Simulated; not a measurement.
# Electron–phonon coupling along the phonon dispersion of Sc

Sc (space group P6₃/mmc, No. 194); a = 3.319 Å and c = 5.161 Å. Computed with PBE: phonons by linear response on 3 × 3 × 2 wavevectors and couplings interpolated to an 18 × 18 × 8 mesh, at the computed lattice constants. The area of each dot shows the half width of that phonon.

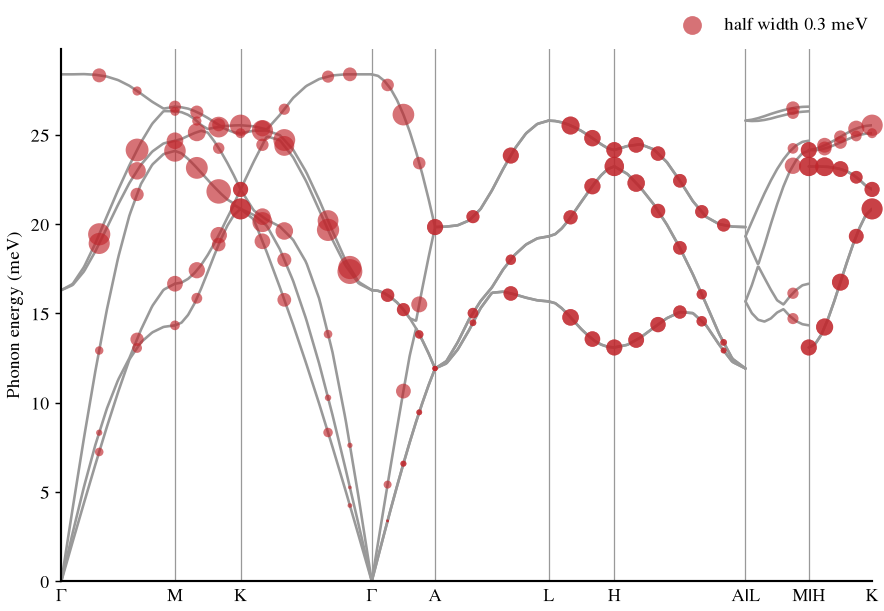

Phonons decay into electron–hole pairs, which gives them a width. The largest half width on these lines is 0.53 meV, for a phonon of 17.3 meV between Γ and K, about 17 % of the way from Γ. Dots stand at the 30 wavevectors for which widths are at hand; bare stretches of the lines say nothing on damping. Summed over the whole zone the coupling constant is λ = 0.49. Halving the mesh of the coupling within this run changes λ by 7 %, so it is settled no better than that.

Measured cost: 2.5 min on 4 threads of Arm Neoverse V2, shared host (DFPT phonons and electron-phonon coupling, PBE, Sc, 2 atoms, k-mesh 9×9×6, cutoff 420 eV, q-mesh 3×3×2, dense mesh 18×18×8).
